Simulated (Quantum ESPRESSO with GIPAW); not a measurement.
# SiO₂: what parts the ¹⁷O shieldings of O(1) and O(2)

SiO₂, orthorhombic, space group Pccn (No. 56). The magnetic shielding tensors come from a GIPAW calculation (PBEsol, Quantum ESPRESSO), after the atoms had been relaxed in the given cell. The method adds up four parts: the currents of the core electrons, of the valence electrons as smooth waves, and two corrections for what these waves miss close to the nucleus, one diamagnetic and one paramagnetic.

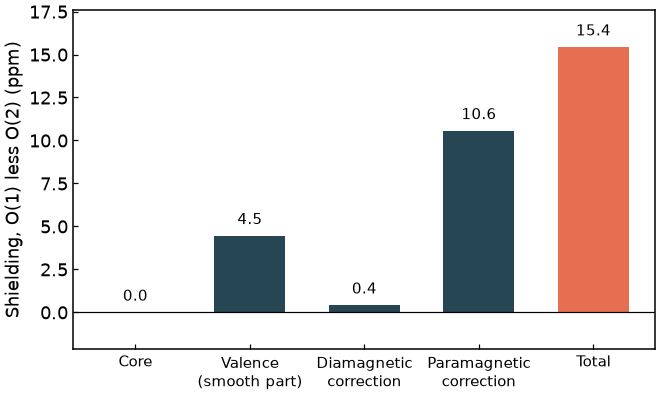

| site | neighbours | core | valence | diamagnetic corr. | paramagnetic corr. | shielding (ppm) |
| --- | --- | --- | --- | --- | --- | --- |
| O(2) | the bridge Si–O–Si (angle 134°) | 270.5 | 57.2 | 18.4 | −145.9 | 200.2 |
| O(3) | the bridge Si–O–Si (angle 167°) | 270.5 | 61.2 | 18.7 | −136.4 | 214.1 |
| O(1) | the bridge Si–O–Si (angle 180°) | 270.5 | 61.7 | 18.8 | −135.3 | 215.6 |

O(1) is shielded by 15.4 ppm more than O(2). Most of this, 10.6 ppm, comes from the paramagnetic correction. The core, though it shields strongly, is taken from the free atom and drops out of the difference. The paramagnetic part depends on how easily the field mixes filled with empty states around the atom, which is where neighbours and bonds tell. SiO₂ normally takes another structure (P3₁21).

Measured cost of this study's runs, whether or not they are used above (PBEsol, SiO2, 24 atoms, k-mesh 3×2×2, cutoff 55 Ry), all on 4 MPI ranks of Arm Neoverse V1, shared host:

| program | run | wall time |
| --- | --- | --- |
| Quantum ESPRESSO's pw.x | SCF | 2.9 min |
| Quantum ESPRESSO's gipaw.x | NMR shieldings | 10 min |

Each time is that of one step. Some steps read the files of earlier runs, which need not all be listed here.

[This study's Quantum ESPRESSO runs used a patched development version (8.0dev).]
